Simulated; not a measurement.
## Bands by layer and vacuum level of bilayer T-GeI2

How far below the vacuum do the levels of bilayer T-GeI2 lie, and where along the normal do they sit?

Method: DFT, PBEsol, plane-wave PAW, default files, scalar-relativistic, in the first sound run; inputs show where later runs differ.

The database entry behind the starting cell has ideal inner coordinates that were not refined, so it need not match the best structure at ambient conditions.

**1. The structure**

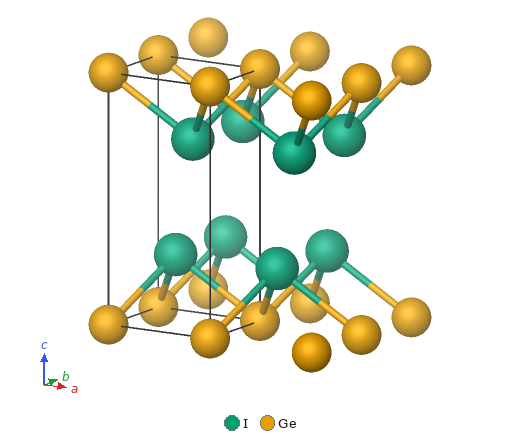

The cell as given, slightly off an axis (iodine teal, germanium orange). 2×2×1 cells are drawn. Bonds to atoms that aren't drawn are left out. Some periodic images of atoms are drawn too.

**2. The crystal that the slab is cut from**

The crystal itself, as given and without relaxation, is the reference for what the surface changes.

The input, input.yaml:

```yaml
crystal:
  lattice:
    - [4.13, 0.0, 0.0]
    - [-2.065, 3.5766849176, 0.0]
    - [0.0, 0.0, 6.79]
  atoms:
    - { symbol: I, position: [0.6666666667, 0.3333333333, 0.75] }
    - { symbol: I, position: [0.3333333333, 0.6666666667, 0.25] }
    - { symbol: Ge, position: [0.0, 0.0, 0.0] }
kpoints:
  mp_grid: { grid: [6, 6, 4] }
scf:
  occupations: { method: fermi_dirac, width: 0.02 }
  n_extra_bands: 4
hamiltonian:
  xc: pbesol
  pseudopotentials: { kind: paw }
output:
  forces: true
  stress: true
```

Started as:

```sh
> dft run input.yaml --threads 4 --pin off --max-ram 12288MiB --backend cpu --events-out ev --progress --plain --runs-dir out
```

Numbers of over 12 decimals in the logs are rounded to 6 here.

Log:

```text
scf.n_extra_bands = 4 over 24 filled bands (N_el = 48.0): the run solves 28 bands
Engine: dft, aarch64-unknown-linux-gnu
Pseudopotentials: kind: paw
Pseudopotential: I, paw, valence charge 17, recommended cutoff 420 eV (normal), I.paw
Pseudopotential: Ge, paw, valence charge 14, recommended cutoff 420 eV (normal), Ge.paw
Functional definition: PBEsol
  exchange = pbesol_x
  correlation = pbesol_c
Crystal: 3 atoms, lattice volume = 100.300 Å³
Basis set: ecut = 420 eV, 1967 PW (Γ), exchange–correlation on 60×60×96 points (8 copies of the dense FFT grid, shifted against one another)
Bands: 28, of which v1, the nominal top of the filled ones, is band 24 counted from 1 (23 counted from 0)
Symmetry: 12 space group operations
Space group: P-3m1 (ITA 164), of the structure as read, at distance tolerance 4.6e-5 Å
k-points: 24 of 144
Non-local potential: I, projectors of the file, l = 0: 2, l = 1: 2, l = 2: 2, l = 3: 2
Non-local potential: Ge, projectors of the file, l = 0: 2, l = 1: 2, l = 2: 3, l = 3: 1
PAW form: soft (Blöchl's): semilocal exchange-correlation on the pseudo side does not see the compensation charge
PAW frozen core: I, regenerated for the run's functional, and the local potential with it (the file was generated under x = pbe(κ = 0.804, μ = 0.219515), c = pbe(β = 0.066725))
PAW frozen core: Ge, regenerated for the run's functional, and the local potential with it (the file was generated under x = pbe(κ = 0.804, μ = 0.219515), c = pbe(β = 0.066725))
PAW one-centre angular grid: I, 590 points (default); XC on 64 Gauss nodes
PAW one-centre angular grid: Ge, 590 points (default); XC on 64 Gauss nodes
Initial density: superposition of atomic densities (neutral atoms: chi_scale 0, normalization atom), corrected by the library's trained network
Initial wavefunctions: pseudopotential atomic-orbital guess
Functional: x = pbesol(κ = 0.804, μ = 0.123457), c = pbesol(β = 0.046)
SCF iter   1: F=—  HF=-19119.050716 eV  |F-HF|=—  |Δ(HF+E_count)|=         —  Δρ=1.70e-3  dr2=3.22e-3  ethr=1.77e-3  ⟨swp⟩=7.4  Hψ=3124  notcnv=0
preconditioner: auto → Resta (q_TF=auto, 2.413 Å⁻¹)  ε∞=4.1  [insulator: Δε(μ)=1.757 eV  Ē_g=8.921 eV  σ=0.020 eV  W_gap=1.00  n_scr=22 (ndim 8)  ℏωp=15.7 eV  f_vac=0.078  D(μ)=0.00/eV (n_scr^D=0)  ε∞_Penn≈4.1]
SCF iter   2: F=—  HF=-19119.048076 eV  |F-HF|=—  |Δ(HF+E_count)|=   2.64e-3  Δρ=1.01e-3  dr2=1.00e-3  ethr=6.71e-6  ⟨swp⟩=2.0  Hψ=1296  notcnv=0
SCF iter   3: F=—  HF=-19119.048231 eV  |F-HF|=—  |Δ(HF+E_count)|=   1.55e-4  Δρ=3.06e-4  dr2=1.72e-4  ethr=2.09e-6  ⟨swp⟩=2.0  Hψ=1344  notcnv=0
SCF iter   4: F=—  HF=-19119.048164 eV  |F-HF|=—  |Δ(HF+E_count)|=   6.68e-5  Δρ=1.07e-4  dr2=1.36e-5  ethr=3.59e-7  ⟨swp⟩=2.0  Hψ=1248  notcnv=0
SCF iter   5: F=—  HF=-19119.048180 eV  |F-HF|=—  |Δ(HF+E_count)|=   1.62e-5  Δρ=6.12e-5  dr2=3.68e-6  ethr=2.83e-8  ⟨swp⟩=2.0  Hψ=1248  notcnv=0
SCF iter   6: F=—  HF=-19119.048179 eV  |F-HF|=—  |Δ(HF+E_count)|=   1.16e-6  Δρ=1.10e-5  dr2=1.82e-7  ethr=7.67e-9  ⟨swp⟩=2.0  Hψ=1248  notcnv=0
SCF iter   7: F=-19119.048180 eV  HF=-19119.048180 eV  |F-HF|=3.24e-8  |Δ(HF+E_count)|=   3.92e-7  Δρ=2.95e-6  dr2=1.97e-8  ethr=2.08e-10  ⟨swp⟩=5.0  Hψ=2336  notcnv=0
SCF 1 converged in 7 iterations: F = -19119.048180 eV  dr2 = 1.97e-8
  greatest PAW one-centre occupation: 0.999 electrons in one spin orbital (limit 2), on the I atom at site 1 (counted from 0), in its partial waves of l = 2
SCF converged after 7 iterations
Free energy (F): -19119.048180 eV
Harris-Foulkes:  -19119.048180 eV  (|F-HF|=3.24e-8)
Internal energy: -19119.048180 eV  (E = F + TS)
E sigma→0 (E₀):  -19119.048180 eV
Fermi energy:    7.489392 eV
--- Per-component energies (eV) ---
  E_band       = -911.228454
  E_kinetic    = 488.424789
  E_local      = -6642.180543  (includes V_loc(G=0)·N_el)
  E_nonlocal   = 235.802317
  E_hartree    = 3230.348459
  E_xc         = -329.342769
  E_vxc        = -321.322718  (∫ρ·V_xc dr)
  E_paw        = -11444.302898  (= ΣΔE_a)
  E_vpaw       = -1132.654809  (= ΣTr[D̂ρ^β])
  E_aug_tail   = 0.000356  (compensation charges beyond the density's cutoff)
  E_ewald      = -4659.540111
  E_core_change = 1.742220  (= ΣΔE_core)
  E_smearing   = -0.000000  (= −TS)
  E_closure    = -0.000000  (closes the sum)
  Σ components = -19119.048180   (vs F -19119.048180, Δ=0.00e0)
--- Forces (eV/Å), atoms counted from 1 ---
  atom   1  I     -0.00000000     0.00000000    -0.29427622
  atom   2  I      0.00000000    -0.00000000     0.29427622
  atom   3  Ge     0.00000000    -0.00000000     0.00000000
  max |Σ_I F_I| component: 5.55e-17 eV/Å
--- Stress (GPa, compression-positive) ---
        1.819365       0.000000      -0.000000
        0.000000       1.819365       0.000000
       -0.000000       0.000000       1.778100
  P = ⅓ Tr σ = 1.8056 GPa (18.056 kbar)
```

The job ended after 1.1 s (4 threads of Arm Neoverse V1, shared host; peak memory 0.42 GiB).

This step gave:

* free energy: -19119.0482 eV
* Fermi energy: 7.489 eV
* gap by band count: 1.772 eV
* symmetry operations: 12
* pressure: 1.806 GPa

Forces of up to 0.29 eV/Å remain, so this geometry is not at rest at this level. At 1.8 GPa the cell is away from the equilibrium volume of this level: left free, it would expand.

**3. Relaxation**

System of this step: GeI2. The cell holds 6 atoms: 4 I and 2 Ge. Its edges and angles: a = 4.130 Å, b = 4.130 Å, c = 25.185 Å, α = 90.0°, β = 90.0°, γ = 120.0°. It derives from GeI2. How the cell was made: sheets cut from a layered crystal; 2 sheets. Regions: L1, 1 atom (1 I); L2, 1 atom (1 Ge); L3, 1 atom (1 I); rest, 3 atoms (2 I and 1 Ge). Vacuum lies along c.

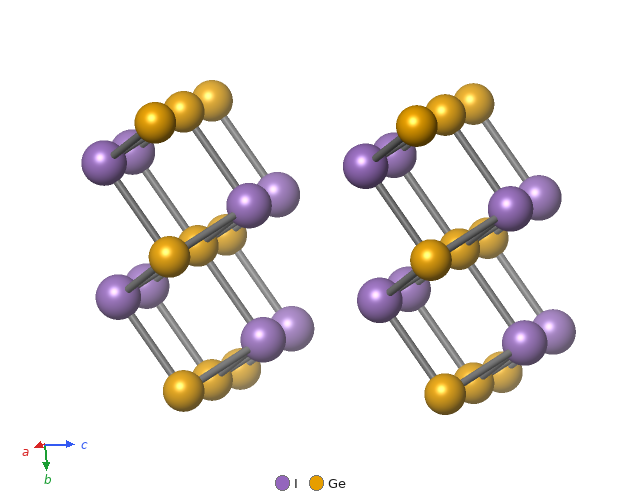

The cell of this step (iodine purple, germanium orange). 2×2×1 cells are drawn. Some periodic images of atoms are drawn too.

Levels and vacuum steps follow bond lengths, so the atoms are relaxed first. A dispersion term is on, which sets the spacing of the sheets.

The input, input.yaml:

```yaml
crystal:
  lattice:
    - [4.13, 0.0, 0.0]
    - [-2.065, 3.576684918, 0.0]
    - [0.0, 0.0, 25.185]
  atoms:
    - { symbol: I, position: [0.333333333, 0.666666667, 0.702203693] }
    - { symbol: Ge, position: [0.0, 0.0, 0.634802462] }
    - { symbol: I, position: [0.666666667, 0.333333333, 0.567401231] }
    - { symbol: I, position: [0.333333333, 0.666666667, 0.432598769] }
    - { symbol: Ge, position: [0.0, 0.0, 0.365197538] }
    - { symbol: I, position: [0.666666667, 0.333333333, 0.297796307] }
kpoints:
  mp_grid: { grid: [6, 6, 1] }
scf:
  occupations: { method: fermi_dirac, width: 0.02 }
  n_extra_bands: 8
hamiltonian:
  xc: pbesol
  pseudopotentials: { kind: paw }
  dispersion: d3bj
output:
  forces: true
  write_potential: true
  volumetric_format: []
relax:
  f_tol: 0.03
  max_steps: 45
```

Log:

```text
[...]
Crystal: 6 atoms, lattice volume = 372.025 Å³
Basis set: ecut = 420 eV, 7189 PW (Γ), exchange–correlation on 60×60×360 points (8 copies of the dense FFT grid, shifted against one another)
Bands: 56, of which v1, the nominal top of the filled ones, is band 48 counted from 1 (47 counted from 0)
Symmetry: 12 space group operations
[...]
k-points: 7 of 36
[...]
SCF iter   1: F=—  HF=-38239.526371 eV  |F-HF|=—  |Δ(HF+E_count)|=         —  Δρ=1.39e-3  dr2=1.46e-2  ethr=1.77e-3  ⟨swp⟩=12.1  Hψ=1812  notcnv=0
[...]
SCF iter   6: F=-38239.521515 eV  HF=-38239.521526 eV  |F-HF|=1.09e-5  |Δ(HF+E_count)|=   5.58e-5  Δρ=4.10e-5  dr2=1.78e-5  ethr=2.34e-8  ⟨swp⟩=9.9  Hψ=3142  notcnv=0
SCF 1 converged in 6 iterations: F = -38239.521515 eV  dr2 = 1.78e-5
[...]
relax step   1: F+E_penalty+E_count = -38239.52151524 eV  Δ(F+E_penalty+E_count) = +0.000e0 eV  max|allowed force component| = 3.242e-1 eV/Å  Δτ_max = 0.0000 Å  (6 SCF iters, dr2 threshold 2.25e-5 eV, accepted)
[...]
iter 1 solved again at ethr=4.91e-5 eV; its pass at ethr=3.10e-3 eV (dr2=4.71e-2 eV) is discarded
[...]
SCF iter   6: F=-38239.545972 eV  HF=-38239.545971 eV  |F-HF|=8.05e-7  |Δ(HF+E_count)|=   7.27e-6  Δρ=2.42e-5  dr2=1.53e-6  ethr=6.84e-9  ⟨swp⟩=11.0  Hψ=3379  notcnv=0
SCF 2 converged in 6 iterations: F = -38239.545972 eV  dr2 = 1.53e-6
relax step   2: F+E_penalty+E_count = -38239.54597212 eV  Δ(F+E_penalty+E_count) = -2.446e-2 eV  max|allowed force component| = 2.330e-1 eV/Å  Δτ_max = 0.1939 Å  (6 SCF iters, dr2 threshold 6.57e-6 eV, accepted)
SCF iter   1: F=—  HF=-38239.562462 eV  |F-HF|=—  |Δ(HF+E_count)|=         —  Δρ=9.30e-4  dr2=4.55e-3  ethr=1.92e-5  ⟨swp⟩=6.0  Hψ=1155  notcnv=0  defer=14
[...]
SCF iter   6: F=-38239.561434 eV  HF=-38239.561434 eV  |F-HF|=1.78e-7  |Δ(HF+E_count)|=   8.22e-8  Δρ=7.96e-6  dr2=2.72e-7  ethr=3.53e-9  ⟨swp⟩=9.9  Hψ=2653  notcnv=0
SCF 3 converged in 6 iterations: F = -38239.561434 eV  dr2 = 2.72e-7
relax step   3: F+E_penalty+E_count = -38239.56143409 eV  Δ(F+E_penalty+E_count) = -1.546e-2 eV  max|allowed force component| = 1.068e-2 eV/Å  Δτ_max = 0.0485 Å  (6 SCF iters, dr2 threshold 3.39e-6 eV, accepted)
[...]
SCF iter   3: F=-38239.561434 eV  HF=-38239.561434 eV  |F-HF|=2.37e-8  |Δ(HF+E_count)|=   8.65e-8  Δρ=2.41e-6  dr2=9.93e-8  ethr=1.04e-10  ⟨swp⟩=8.3  Hψ=2246  notcnv=0
SCF 4 converged in 3 iterations: F = -38239.561434 eV  dr2 = 9.93e-8
relax step   4: F+E_penalty+E_count = -38239.56143409 eV  Δ(F+E_penalty+E_count) = -1.703e-9 eV  max|allowed force component| = 1.069e-2 eV/Å  Δτ_max = 0.0000 Å  (3 SCF iters, accepted)
NSCF: frozen V_eff on 7 k-points
the band table was solved once a step of the walk had ended and its energy, with any forces and stress, was formed, with the checks that follow a solve (2170 applications of the Hamiltonian). They found nothing against the state; the energy, forces and stress were not computed again (output.eigenvalues in the input reference)
SCF converged after 3 iterations
Free energy (F): -38239.561434 eV
[...]
Internal energy: -38239.561434 eV  (E = F + TS)
E sigma→0 (E₀):  -38239.561434 eV
Fermi energy:    1.947232 eV
[...]
--- Forces (eV/Å), atoms counted from 1 ---
  atom   1  I      0.00000000     0.00000000    -0.00913295
  atom   2  Ge     0.00000000    -0.00000000    -0.00621111
  atom   3  I      0.00000000    -0.00000000     0.01068886
  atom   4  I      0.00000000     0.00000000    -0.01068886
  atom   5  Ge     0.00000000     0.00000000     0.00621111
  atom   6  I      0.00000000    -0.00000000     0.00913295
  max |Σ_I F_I| component: 1.16e-18 eV/Å
--- Band table (eV; the first three rows and the last of 7) ---
  k-point 0: bands = [... 44 lower, -0.0300, -0.0300, 0.0655, 0.8576, 2.9025, 3.0751, 3.4756, 3.4756, ... 4 higher]
  k-point 1: bands = [... 44 lower, -0.1214, 0.0425, 0.7488, 0.9561, 3.2476, 3.5695, 3.7997, 3.9590, ... 4 higher]
  k-point 2: bands = [... 44 lower, -0.3671, -0.1362, 0.0111, 0.3547, 3.5438, 3.8951, 4.1517, 4.2439, ... 4 higher]
  k-point 6: bands = [... 44 lower, -0.5446, -0.5446, 0.1371, 0.6305, 4.0216, 4.0216, 4.6760, 4.7449, ... 4 higher]
--- Relaxed structure (4 steps of the walk, 4 accepted, 0 SCFs on fresh bases) ---
  F+E_penalty+E_count = -38239.56143409 eV   max|allowed force component| = 1.069e-2 eV/Å
  atoms:
    - { symbol: I, position: [0.333333, 0.666667, 0.700401] }
    - { symbol: Ge, position: [0, 0, 0.631021] }
    - { symbol: I, position: [0.666667, 0.333333, 0.561631] }
    - { symbol: I, position: [0.333333, 0.666667, 0.438369] }
    - { symbol: Ge, position: [0, 0, 0.368979] }
    - { symbol: I, position: [0.666667, 0.333333, 0.299599] }
```

Wall time 7.8 s (4 threads); peak memory 0.85 GiB.

The steps of the relaxation:

```csv
step,energy less that of the first step (eV),largest force component (eV/Å)
1,0.0000,0.3242
2,-0.0245,0.2330
3,-0.0399,0.0107
4,-0.0399,0.0107
```

Forces are held to the 12 operations that the run works with; a distortion that breaks them can't arise in this run.

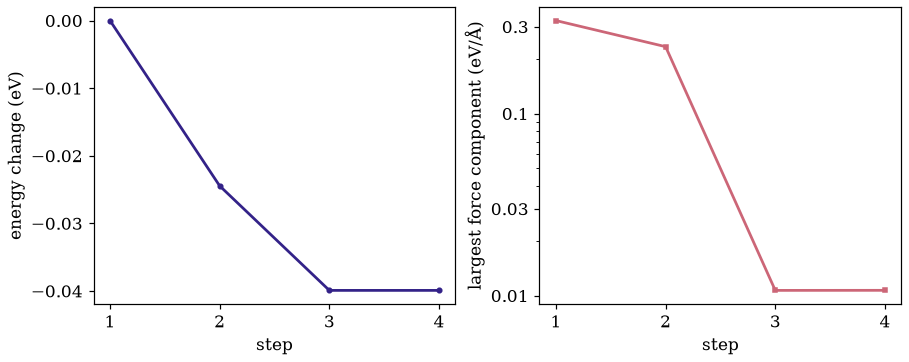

Energy and largest force along the relaxation.

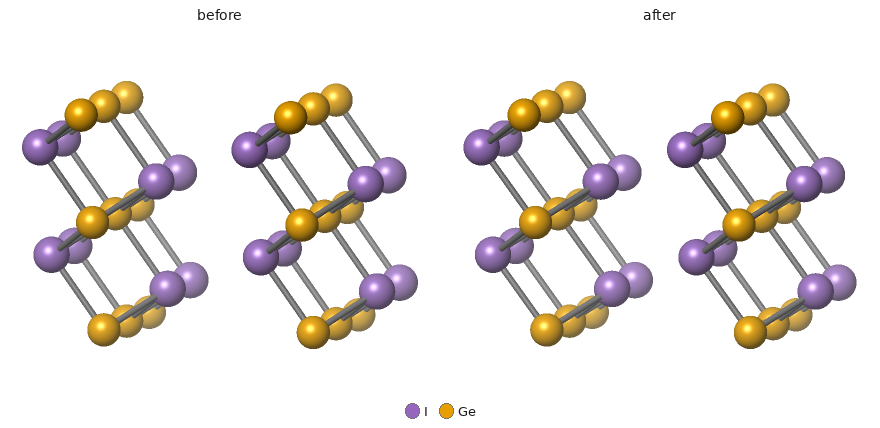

The structure before and after the relaxation, drawn at the same scale.

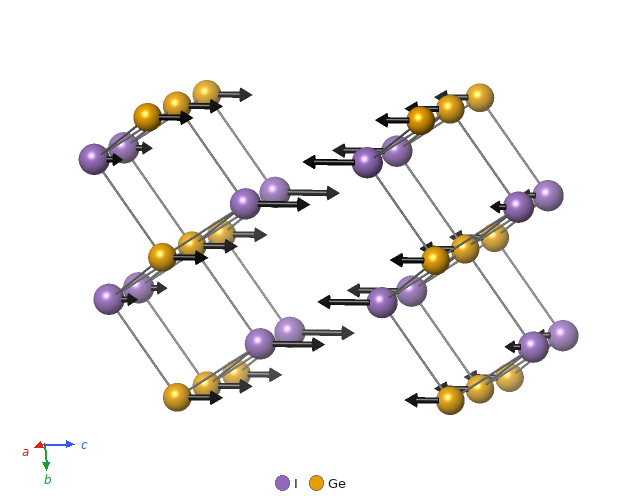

Displacements in the relaxation, exaggerated; the longest in the cell stands for 0.15 Å. 2×2×1 cells are drawn. Some periodic images of atoms are drawn too.

The atoms that moved most (Å):

```csv
atom,dx,dy,dz,length
I4,0.000,0.000,0.145,0.145
I3,0.000,0.000,-0.145,0.145
Ge2,0.000,0.000,-0.095,0.095
Ge5,0.000,0.000,0.095,0.095
I6,0.000,0.000,0.045,0.045
I1,0.000,0.000,-0.045,0.045
```

Final coordinates:

```xyz
6
Lattice="4.1300 0.0000 0.0000 -2.0650 3.5767 0.0000 0.0000 0.0000 25.1850" Properties=species:S:1:pos:R:3
I     0.0000    2.3845   17.6396
Ge    0.0000    0.0000   15.8923
I     2.0650    1.1922   14.1447
I     0.0000    2.3845   11.0403
Ge    0.0000    0.0000    9.2927
I     2.0650    1.1922    7.5454
```

This step gave:

| Property | Result |
| --- | --- |
| free energy | -38239.5614 eV |
| Fermi energy | 1.947 eV |
| gap on the k-mesh | 1.946 eV |
| ionisation potential, upper face | 5.555 eV |
| upper vacuum level less the lowest empty level (Kohn–Sham affinity) | 3.609 eV |
| ionisation potential, lower face | 5.555 eV |

The relaxation ends 6.7 meV an atom lower, with a largest force component of 0.011 eV/Å.

(Continued in part 2 of 3.)

[Logs are printed without paths, hosts, clocks, repeated set-up lines and the standing remarks that a program may print on its own settings, such as how far it seeks lower states.]

[Hosts, paths, dates, database ids (printed as entryN), source tags and the programs' standing remarks are cut or masked in the printed files.]

[Maps of the electrostatic potential energy from the program leave out the sawtooth potential of an applied field or a dipole correction, so their vacuum need not be flat; work functions include it.]
